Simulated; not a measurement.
# MnGa4: tests of the settings

The task, for MnGa4: see how the occupation rule and width moves the results.

Computed with an electronic-structure code (DFT PBEsol, scalar-relativistic, plane waves, PAW, unless a step's input says otherwise).

1 further run of the same task is left out (set aside as unsound or not needed). Runs told in other sessions of the task aren't counted.

**1. The system as given**

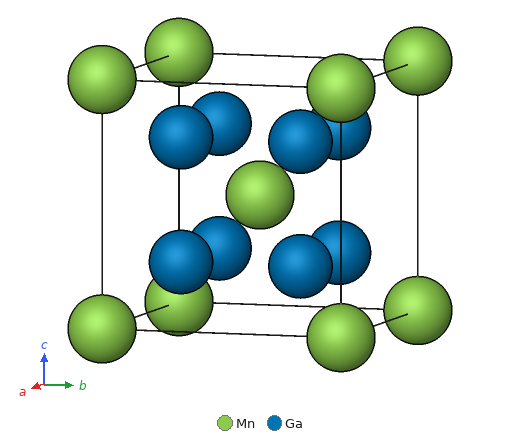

The starting structure, seen slightly off an axis (manganese green, gallium blue). Atoms on the faces are drawn again on the opposite ones. The cell drawn here is the conventional one.

Structure file:

```cif
data_structure
_symmetry_space_group_name_H-M 'Im-3m'
_symmetry_Int_Tables_number 229
_cell_length_a 5.5437
_cell_length_b 5.5437
_cell_length_c 5.5437
_cell_angle_alpha 90.000
_cell_angle_beta 90.000
_cell_angle_gamma 90.000
_cell_volume 170.38
loop_
_atom_site_label
_atom_site_type_symbol
_atom_site_symmetry_multiplicity
_atom_site_Wyckoff_symbol
_atom_site_fract_x
_atom_site_fract_y
_atom_site_fract_z
_atom_site_occupancy
Mn1 Mn 2 a 0.00000 0.00000 0.00000 1
Ga1 Ga 8 c 0.25000 0.25000 0.75000 1
```

The structure comes from the Materials Project (structure only); it is used as listed.

**2. The base input**

The input, input.yaml:

```yaml
crystal:
  lattice:
    - [-2.77186439, 2.77186439, 2.77186439]
    - [2.77186439, -2.77186439, 2.77186439]
    - [2.77186439, 2.77186439, -2.77186439]
  atoms:
    - { symbol: Mn, position: [0.0, 0.0, 0.0], spin: 0.59 }
    - { symbol: Ga, position: [0.0, 0.0, 0.5] }
    - { symbol: Ga, position: [0.0, 0.5, 0.0] }
    - { symbol: Ga, position: [0.5, 0.0, 0.0] }
    - { symbol: Ga, position: [0.5, 0.5, 0.5] }
basis:
  ecutwfc: 420
kpoints:
  mp_grid: { grid: [10, 10, 10] }
hamiltonian:
  xc: pbesol
scf:
  occupations: { method: gaussian, width: 0.1 }
output:
  forces: true
  stress: true
  eigenvalues: true
  populations: true
  write_density: true
  write_potential: true
  elf: true
  volumetric_format: npy
magnetization:
  spin_polarized: true
```

It was run beforehand and gave: -3768.5026 eV/atom at zero smearing, pressure -1.85 GPa, largest force 0.000 eV/Å, no gap on the mesh, site moments Mn +0.59 μB, in 12 SCF cycles and 21 s.

**3. Occupation rule and width: Gaussian 0.05 eV**

Changes to input.yaml since step 2:

```diff
@@ -6,3 +6,3 @@
   atoms:
-    - { symbol: Mn, position: [0.0, 0.0, 0.0], spin: 0.59 }
+    - { symbol: Mn, position: [0.0, 0.0, 0.0], spin: 0.65 }
     - { symbol: Ga, position: [0.0, 0.0, 0.5] }
@@ -18,3 +18,3 @@
 scf:
-  occupations: { method: gaussian, width: 0.1 }
+  occupations: { method: gaussian, width: 0.05 }
 output:
@@ -24,6 +24,2 @@
   populations: true
-  write_density: true
-  write_potential: true
-  elf: true
-  volumetric_format: npy
 magnetization:
```

The run is started by

```console
> dft run input.yaml --threads 1 --pin off --max-ram 2560MiB --backend cpu --events-out ev --progress --plain --runs-dir out
```

Output, cut to the lines that bear on the results:

```text
Warning: RAYON_NUM_THREADS=1 ignored (pool sized by the plan → 1); use --threads N
[...]
Pseudopotentials: kind: paw
Pseudopotential: Mn, paw, valence charge 15, recommended cutoff 420 eV (normal), Mn.paw
Pseudopotential: Ga, paw, valence charge 13, recommended cutoff 420 eV (normal), Ga.paw
Functional definition: PBEsol
[...]
Crystal: 5 atoms, lattice volume = 85.188 Å³
Basis set: ecut = 420 eV, 1601 PW (Γ), exchange–correlation on 72×72×72 points (8 copies of the dense FFT grid, shifted against one another)
Bands: 41, of which v1, the nominal top of the filled ones, is band 34 counted from 1 (33 counted from 0)
Symmetry: 48 space group operations
Space group: Im-3m (ITA 229), of the structure as read, at distance tolerance 4.4e-5 Å
Magnetic group: BNS 229.140 (UNI 1642), of the structure as read, at distance tolerance 4.4e-5 Å
k-points: 47 of 1000
[...]
Starting moments: Σ|m| = 0.65 μB on 1 of 5 sites
[...]
SCF iter   1: F=—  HF=-18842.074239 eV  |F-HF|=—  |Δ(HF+E_count)|=         —  Δρ=2.80e-2 (↑2.80e-2 ↓2.50e-2)  dr2=2.95e0  dr2_m=2.51e-2  M=0.486 μB ∫|m|=0.575 μB  β_m=0.30  ethr=3.10e-3  ⟨swp⟩=6.0  Hψ=13357  notcnv=0
[...]
spin=Collinear: Kerker preconditioning applied to the charge; magnetization (m = ρ↑ − ρ↓) channel mixes plain (no charge-response kernel on spin).
[...]
SCF iter  13: F=-18842.514239 eV  HF=-18842.514239 eV  |F-HF|=5.89e-8  |Δ(HF+E_count)|=   5.46e-9  Δρ=3.86e-6 (↑3.79e-6 ↓3.86e-6)  dr2=6.34e-8  dr2_m=7.86e-12  M=0.537 μB ∫|m|=0.736 μB  ethr=3.09e-11  ⟨swp⟩=8.0  Hψ=14351  notcnv=0
[...]
SCF converged after 13 iterations
Magnetization: 0.5373 μB (33.7686 up, 33.2314 down)
Absolute magnetization: 0.7313 μB (∫|ρ↑−ρ↓|, with the PAW one-centre terms)
Spin contamination: 0.0274 ħ² per cell (⟨S²⟩ above its minimum at these occupations)
Per-site moments (μB) at R_I (Å): [(0.5831615947908694, 0.990208303254001), (-0.010538374754926074, 0.990208303254001), (-0.010538374754926047, 0.990208303254001), (-0.010538374754925996, 0.990208303254001), (-0.010538374754926184, 0.990208303254001)]
Free energy (F): -18842.514239 eV
[...]
E sigma→0 (E₀):  -18842.513004 eV
Entropy (-TS):   -0.002471 eV (-0.494 meV/atom)
Fermi energy:    11.096196 eV
[...]
--- Forces (eV/Å), atoms counted from 1 ---
  atom   1  Mn    -0.00000000     0.00000000     0.00000000
  atom   2  Ga     0.00000000    -0.00000000    -0.00000000
  atom   3  Ga     0.00000000    -0.00000000     0.00000000
  atom   4  Ga     0.00000000    -0.00000000    -0.00000000
  atom   5  Ga     0.00000000     0.00000000     0.00000000
[...]
--- Stress (GPa, compression-positive) ---
       -1.862519       0.000000       0.000000
       -0.000000      -1.862519       0.000000
        0.000000      -0.000000      -1.862519
  P = ⅓ Tr σ = -1.8625 GPa (-18.625 kbar)
--- Band table (eV; the first three rows and the last of 94) ---
[...]
--- Löwdin populations: 5 sites ---
  site symbol       q [e]    m [muB]
     0     Mn     14.5867     0.6226
     1     Ga     13.0700    -0.0202
     2     Ga     13.0700    -0.0202
     3     Ga     13.0700    -0.0202
     4     Ga     13.0700    -0.0202
  spilling = 0.001992 (of n_electrons = 67.000000)
```

Run time: 20 s. Hardware: 1 thread of Intel Xeon Platinum 8488C (Sapphire Rapids), shared host; peak memory 0.6 GiB.

Result: -3768.5026 eV/atom at zero smearing, pressure -1.86 GPa and no gap on the mesh. Site moments in spheres: Mn +0.58 μB; cell moment 0.54 μB.

**4. Occupation rule and width set to Gaussian 0.2 eV**

Changes to input.yaml since step 3:

```diff
@@ -18,3 +18,3 @@
 scf:
-  occupations: { method: gaussian, width: 0.05 }
+  occupations: { method: gaussian, width: 0.2 }
 output:
```

The run is started by

```console
> dft run input.yaml --threads 1 --pin off --max-ram 2560MiB --backend cpu --events-out ev --progress --plain --runs-dir out
```

Output, cut to the lines that bear on the results:

```text
Warning: RAYON_NUM_THREADS=1 ignored (pool sized by the plan → 1); use --threads N
[...]
[... 4 set-up lines as earlier in the session ...]
[...]
Crystal: 5 atoms, lattice volume = 85.188 Å³
Basis set: ecut = 420 eV, 1601 PW (Γ), exchange–correlation on 72×72×72 points (8 copies of the dense FFT grid, shifted against one another)
Bands: 41, of which v1, the nominal top of the filled ones, is band 34 counted from 1 (33 counted from 0)
[... 2 set-up lines as earlier in the session ...]
Magnetic group: BNS 229.140 (UNI 1642), of the structure as read, at distance tolerance 4.4e-5 Å
k-points: 47 of 1000
[...]
Starting moments: Σ|m| = 0.65 μB on 1 of 5 sites
[...]
Free energy (F): -18842.534271 eV
[...]
E sigma→0 (E₀):  -18842.511239 eV
Entropy (-TS):   -0.046064 eV (-9.213 meV/atom)
Fermi energy:    11.073950 eV
[...]
--- Forces (eV/Å), atoms counted from 1 ---
  atom   1  Mn    -0.00000000     0.00000000     0.00000000
  atom   2  Ga     0.00000000    -0.00000000    -0.00000000
  atom   3  Ga     0.00000000    -0.00000000     0.00000000
  atom   4  Ga     0.00000000    -0.00000000    -0.00000000
  atom   5  Ga     0.00000000     0.00000000    -0.00000000
[...]
--- Stress (GPa, compression-positive) ---
       -1.824161       0.000000      -0.000000
       -0.000000      -1.824161      -0.000000
        0.000000       0.000000      -1.824161
  P = ⅓ Tr σ = -1.8242 GPa (-18.242 kbar)
--- Band table (eV; the first three rows and the last of 94) ---
[...]
--- Löwdin populations: 5 sites ---
  site symbol       q [e]    m [muB]
     0     Mn     14.5854     0.6006
     1     Ga     13.0703    -0.0154
     2     Ga     13.0703    -0.0154
     3     Ga     13.0703    -0.0154
     4     Ga     13.0703    -0.0154
  spilling = 0.001992 (of n_electrons = 67.000000)
```

It took 22 s on 1 thread of Intel Xeon Platinum 8488C (Sapphire Rapids), shared host; peak memory 0.6 GiB.

Result: -3768.5022 eV/atom at zero smearing, pressure -1.82 GPa and no gap on the mesh. Site moments in spheres: Mn +0.56 μB; cell moment 0.54 μB.

**5. Occupation rule and width set to Gaussian 0.3 eV**

Changes to input.yaml since step 4:

```diff
@@ -18,3 +18,3 @@
 scf:
-  occupations: { method: gaussian, width: 0.2 }
+  occupations: { method: gaussian, width: 0.3 }
 output:
```

The run is started by

```console
> dft run input.yaml --threads 1 --pin off --max-ram 2560MiB --backend cpu --events-out ev --progress --plain --runs-dir out
```

Output, cut to the lines that bear on the results:

```text
Warning: RAYON_NUM_THREADS=1 ignored (pool sized by the plan → 1); use --threads N
[...]
[... 4 set-up lines as earlier in the session ...]
[...]
Crystal: 5 atoms, lattice volume = 85.188 Å³
Basis set: ecut = 420 eV, 1601 PW (Γ), exchange–correlation on 72×72×72 points (8 copies of the dense FFT grid, shifted against one another)
Bands: 41, of which v1, the nominal top of the filled ones, is band 34 counted from 1 (33 counted from 0)
[... 2 set-up lines as earlier in the session ...]
Magnetic group: BNS 229.140 (UNI 1642), of the structure as read, at distance tolerance 4.4e-5 Å
k-points: 47 of 1000
[...]
Starting moments: Σ|m| = 0.65 μB on 1 of 5 sites
[...]
Free energy (F): -18842.564316 eV
[...]
E sigma→0 (E₀):  -18842.507967 eV
Entropy (-TS):   -0.112699 eV (-22.540 meV/atom)
Fermi energy:    11.073862 eV
[...]
--- Forces (eV/Å), atoms counted from 1 ---
  atom   1  Mn    -0.00000000     0.00000000     0.00000000
  atom   2  Ga     0.00000000    -0.00000000    -0.00000000
  atom   3  Ga     0.00000000    -0.00000000     0.00000000
  atom   4  Ga     0.00000000    -0.00000000    -0.00000000
  atom   5  Ga     0.00000000     0.00000000     0.00000000
[...]
--- Stress (GPa, compression-positive) ---
       -1.830136      -0.000000      -0.000000
        0.000000      -1.830136       0.000000
        0.000000      -0.000000      -1.830136
  P = ⅓ Tr σ = -1.8301 GPa (-18.301 kbar)
--- Band table (eV; the first three rows and the last of 94) ---
[...]
--- Löwdin populations: 5 sites ---
  site symbol       q [e]    m [muB]
     0     Mn     14.5871     0.4770
     1     Ga     13.0698    -0.0111
     2     Ga     13.0698    -0.0111
     3     Ga     13.0698    -0.0111
     4     Ga     13.0698    -0.0111
  spilling = 0.001995 (of n_electrons = 67.000000)
```

It took 22 s on 1 thread of Intel Xeon Platinum 8488C (Sapphire Rapids), shared host; peak memory 0.6 GiB.

This run gives -3768.5016 eV/atom at zero smearing, pressure -1.83 GPa and no gap on the mesh. Site moments in spheres: Mn +0.45 μB; cell moment 0.43 μB.

**6. Occupation rule and width set to Fermi–Dirac 0.2 eV**

Changes to input.yaml since step 5:

```diff
@@ -18,3 +18,3 @@
 scf:
-  occupations: { method: gaussian, width: 0.3 }
+  occupations: { method: fermi_dirac, width: 0.2 }
 output:
```

The run is started by

```console
> dft run input.yaml --threads 1 --pin off --max-ram 2560MiB --backend cpu --events-out ev --progress --plain --runs-dir out
```

Output, cut to the lines that bear on the results:

```text
Warning: RAYON_NUM_THREADS=1 ignored (pool sized by the plan → 1); use --threads N
band count auto-derived: 42 (N_el = 67.0; filled up to band 34; 41 by the electrons, moments and atoms)
[...]
[... 4 set-up lines as earlier in the session ...]
[...]
Crystal: 5 atoms, lattice volume = 85.188 Å³
Basis set: ecut = 420 eV, 1601 PW (Γ), exchange–correlation on 72×72×72 points (8 copies of the dense FFT grid, shifted against one another)
Bands: 42, of which v1, the nominal top of the filled ones, is band 34 counted from 1 (33 counted from 0)
[... 2 set-up lines as earlier in the session ...]
Magnetic group: BNS 229.140 (UNI 1642), of the structure as read, at distance tolerance 4.4e-5 Å
k-points: 47 of 1000
[...]
Starting moments: Σ|m| = 0.65 μB on 1 of 5 sites
[...]
WARN: the starting moments were not kept: the SCF closed with an absolute magnetisation of 1.4e-5 μB, where they sum to 0.65 μB in size (1 site). That is at most 0.1 of that sum. Measured as dr2_m measures the in/out step, that magnetisation stands 1.9e-10 eV from none, at or under the [...]
Free energy (F): -18842.675280 eV
[...]
E sigma→0 (E₀):  -18842.513583 eV
Entropy (-TS):   -0.323393 eV (-64.679 meV/atom)
Fermi energy:    11.034480 eV
[...]
--- Forces (eV/Å), atoms counted from 1 ---
  atom   1  Mn    -0.00000000     0.00000000    -0.00000000
  atom   2  Ga     0.00000000    -0.00000000    -0.00000000
  atom   3  Ga     0.00000000    -0.00000000     0.00000000
  atom   4  Ga     0.00000000    -0.00000000     0.00000000
  atom   5  Ga     0.00000000    -0.00000000    -0.00000000
[...]
--- Stress (GPa, compression-positive) ---
       -1.716977      -0.000000      -0.000000
        0.000000      -1.716977       0.000000
       -0.000000      -0.000000      -1.716977
  P = ⅓ Tr σ = -1.7170 GPa (-17.170 kbar)
--- Band table (eV; the first three rows and the last of 94) ---
[...]
--- Löwdin populations: 5 sites ---
  site symbol       q [e]    m [muB]
     0     Mn     14.5888    -0.0000
     1     Ga     13.0692     0.0000
     2     Ga     13.0692     0.0000
     3     Ga     13.0692     0.0000
     4     Ga     13.0692     0.0000
  spilling = 0.002003 (of n_electrons = 67.000000)
```

Run time: 47 s. Hardware: 1 thread of Intel Xeon Platinum 8488C (Sapphire Rapids), shared host; peak memory 0.62 GiB.

This run gives -3768.5027 eV/atom at zero smearing, pressure -1.72 GPa and no gap on the mesh. The log warns that the starting moments were lost.

**7. Occupation rule and width: Methfessel–Paxton 0.05 eV**

Changes to input.yaml since step 6:

```diff
@@ -18,3 +18,3 @@
 scf:
-  occupations: { method: fermi_dirac, width: 0.2 }
+  occupations: { method: methfessel_paxton, width: 0.05 }
 output:
```

The run is started by

```console
> dft run input.yaml --threads 1 --pin off --max-ram 2560MiB --backend cpu --events-out ev --progress --plain --runs-dir out
```

Output, cut to the lines that bear on the results:

```text
Warning: RAYON_NUM_THREADS=1 ignored (pool sized by the plan → 1); use --threads N
[...]
[... 4 set-up lines as earlier in the session ...]
[...]
Crystal: 5 atoms, lattice volume = 85.188 Å³
Basis set: ecut = 420 eV, 1601 PW (Γ), exchange–correlation on 72×72×72 points (8 copies of the dense FFT grid, shifted against one another)
Bands: 41, of which v1, the nominal top of the filled ones, is band 34 counted from 1 (33 counted from 0)
[... 2 set-up lines as earlier in the session ...]
Magnetic group: BNS 229.140 (UNI 1642), of the structure as read, at distance tolerance 4.4e-5 Å
k-points: 47 of 1000
[...]
Starting moments: Σ|m| = 0.65 μB on 1 of 5 sites
[...]
--- Forces (eV/Å), atoms counted from 1 ---
  atom   1  Mn    -0.00000000     0.00000000     0.00000000
  atom   2  Ga     0.00000000    -0.00000000    -0.00000000
  atom   3  Ga     0.00000000    -0.00000000     0.00000000
  atom   4  Ga     0.00000000    -0.00000000     0.00000000
  atom   5  Ga     0.00000000     0.00000000     0.00000000
[...]
--- Stress (GPa, compression-positive) ---
       -1.883573       0.000000       0.000000
        0.000000      -1.883573      -0.000000
        0.000000      -0.000000      -1.883573
  P = ⅓ Tr σ = -1.8836 GPa (-18.836 kbar)
--- Band table (eV; the first three rows and the last of 94) ---
[...]
--- Löwdin populations: 5 sites ---
  site symbol       q [e]    m [muB]
     0     Mn     14.5875     0.6058
     1     Ga     13.0697    -0.0199
     2     Ga     13.0697    -0.0199
     3     Ga     13.0697    -0.0199
     4     Ga     13.0697    -0.0199
  spilling = 0.001992 (of n_electrons = 67.000000)
```

Run time: 27 s. Hardware: 1 thread of Intel Xeon Platinum 8488C (Sapphire Rapids), shared host; peak memory 0.6 GiB.

Read-out: -3768.5026 eV/atom at zero smearing, pressure -1.88 GPa and no gap on the mesh. Site moments in spheres: Mn +0.57 μB; cell moment 0.52 μB. The log warns that the state wasn't tested for a lower one.

**8. Occupation rule and width: Methfessel–Paxton 0.3 eV**

Changes to input.yaml since step 7:

```diff
@@ -18,3 +18,3 @@
 scf:
-  occupations: { method: methfessel_paxton, width: 0.05 }
+  occupations: { method: methfessel_paxton, width: 0.3 }
 output:
```

The run is started by

```console
> dft run input.yaml --threads 1 --pin off --max-ram 2560MiB --backend cpu --events-out ev --progress --plain --runs-dir out
```

Output, cut to the lines that bear on the results:

```text
Warning: RAYON_NUM_THREADS=1 ignored (pool sized by the plan → 1); use --threads N
[...]
[... 4 set-up lines as earlier in the session ...]
[...]
Crystal: 5 atoms, lattice volume = 85.188 Å³
Basis set: ecut = 420 eV, 1601 PW (Γ), exchange–correlation on 72×72×72 points (8 copies of the dense FFT grid, shifted against one another)
Bands: 41, of which v1, the nominal top of the filled ones, is band 34 counted from 1 (33 counted from 0)
[... 2 set-up lines as earlier in the session ...]
Magnetic group: BNS 229.140 (UNI 1642), of the structure as read, at distance tolerance 4.4e-5 Å
k-points: 47 of 1000
[...]
Starting moments: Σ|m| = 0.65 μB on 1 of 5 sites
[...]
Free energy (F): -18842.510314 eV
[...]
E sigma→0 (E₀):  -18842.511588 eV
Entropy (-TS):   0.005093 eV (1.019 meV/atom)
Fermi energy:    11.077884 eV
[...]
--- Forces (eV/Å), atoms counted from 1 ---
  atom   1  Mn    -0.00000000     0.00000000     0.00000000
  atom   2  Ga     0.00000000     0.00000000    -0.00000000
  atom   3  Ga     0.00000000    -0.00000000     0.00000000
  atom   4  Ga     0.00000000    -0.00000000    -0.00000000
  atom   5  Ga     0.00000000    -0.00000000     0.00000000
[...]
--- Stress (GPa, compression-positive) ---
       -1.836993       0.000000      -0.000000
       -0.000000      -1.836993      -0.000000
       -0.000000       0.000000      -1.836993
  P = ⅓ Tr σ = -1.8370 GPa (-18.370 kbar)
--- Band table (eV; the first three rows and the last of 94) ---
[...]
--- Löwdin populations: 5 sites ---
  site symbol       q [e]    m [muB]
     0     Mn     14.5840     0.6662
     1     Ga     13.0707    -0.0158
     2     Ga     13.0707    -0.0158
     3     Ga     13.0707    -0.0158
     4     Ga     13.0707    -0.0158
  spilling = 0.001989 (of n_electrons = 67.000000)
```

Wall time 33 s (1 thread of Intel Xeon Platinum 8488C (Sapphire Rapids), shared host); peak memory 0.6 GiB.

Result: -3768.5023 eV/atom at zero smearing, pressure -1.84 GPa and no gap on the mesh. Site moments in spheres: Mn +0.62 μB; cell moment 0.60 μB. The log warns that the state wasn't tested for a lower one.

**9. Occupation rule and width set to Methfessel–Paxton 0.5 eV**

Changes to input.yaml since step 8:

```diff
@@ -18,3 +18,3 @@
 scf:
-  occupations: { method: methfessel_paxton, width: 0.3 }
+  occupations: { method: methfessel_paxton, width: 0.5 }
 output:
```

The run is started by

```console
> dft run input.yaml --threads 1 --pin off --max-ram 2560MiB --backend cpu --events-out ev --progress --plain --runs-dir out
```

Output, cut to the lines that bear on the results:

```text
Warning: RAYON_NUM_THREADS=1 ignored (pool sized by the plan → 1); use --threads N
band count auto-derived: 42 (N_el = 67.0; filled up to band 34; 41 by the electrons, moments and atoms)
[...]
[... 4 set-up lines as earlier in the session ...]
[...]
Crystal: 5 atoms, lattice volume = 85.188 Å³
Basis set: ecut = 420 eV, 1601 PW (Γ), exchange–correlation on 72×72×72 points (8 copies of the dense FFT grid, shifted against one another)
Bands: 42, of which v1, the nominal top of the filled ones, is band 34 counted from 1 (33 counted from 0)
[... 2 set-up lines as earlier in the session ...]
[...]
--- Forces (eV/Å), atoms counted from 1 ---
  atom   1  Mn    -0.00000000     0.00000000     0.00000000
  atom   2  Ga     0.00000000     0.00000000    -0.00000000
  atom   3  Ga     0.00000000    -0.00000000     0.00000000
  atom   4  Ga     0.00000000    -0.00000000    -0.00000000
  atom   5  Ga     0.00000000     0.00000000     0.00000000
[...]
--- Stress (GPa, compression-positive) ---
       -1.896247       0.000000       0.000000
       -0.000000      -1.896247      -0.000000
       -0.000000      -0.000000      -1.896247
  P = ⅓ Tr σ = -1.8962 GPa (-18.962 kbar)
--- Band table (eV; the first three rows and the last of 94) ---
[...]
--- Löwdin populations: 5 sites ---
  site symbol       q [e]    m [muB]
     0     Mn     14.5860    -0.5940
     1     Ga     13.0702     0.0116
     2     Ga     13.0702     0.0116
     3     Ga     13.0702     0.0116
     4     Ga     13.0702     0.0116
  spilling = 0.001989 (of n_electrons = 67.000000)
```

Wall time 66 s (1 thread of Intel Xeon Platinum 8488C (Sapphire Rapids), shared host); peak memory 0.58 GiB.

Read-out: -3768.5014 eV/atom at zero smearing, pressure -1.90 GPa and no gap on the mesh. Site moments in spheres: Mn -0.56 μB; cell moment -0.54 μB. The log warns that the state wasn't tested for a lower one.

(Part 1 of 2 ends here.)
